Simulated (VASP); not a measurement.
# Vibrational modes of NbP

NbP (space group I4₁md, No. 109); a = 3.335 Å and c = 11.454 Å. The arrows show how the atoms move in three of the vibrations at the zone centre; half a period later all arrows turn round. Modes computed with r²SCAN in VASP, at the computed lattice constants.

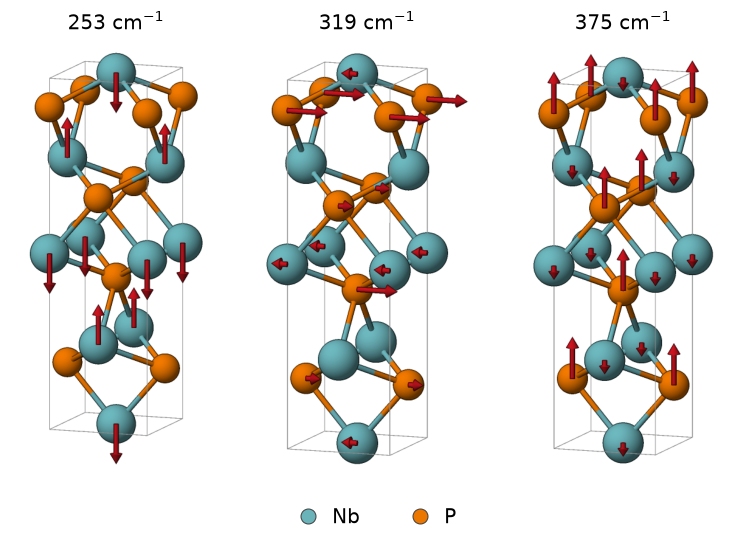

The mode at 253 cm⁻¹: the P atoms stay at rest and the Nb atoms move. The mode at 319 cm⁻¹ is twofold, so the motion can also point elsewhere; in it P has 69 % of the kinetic energy. The mode at 375 cm⁻¹: P has 75 % of the kinetic energy.

Run time: 16 min on 8 MPI ranks of Intel Xeon Platinum 8375C at 2.90GHz (Ice Lake), shared host (VASP, finite displacements, r2SCAN, NbP, 4 atoms, k-mesh 10×10×10, cutoff 450 eV).
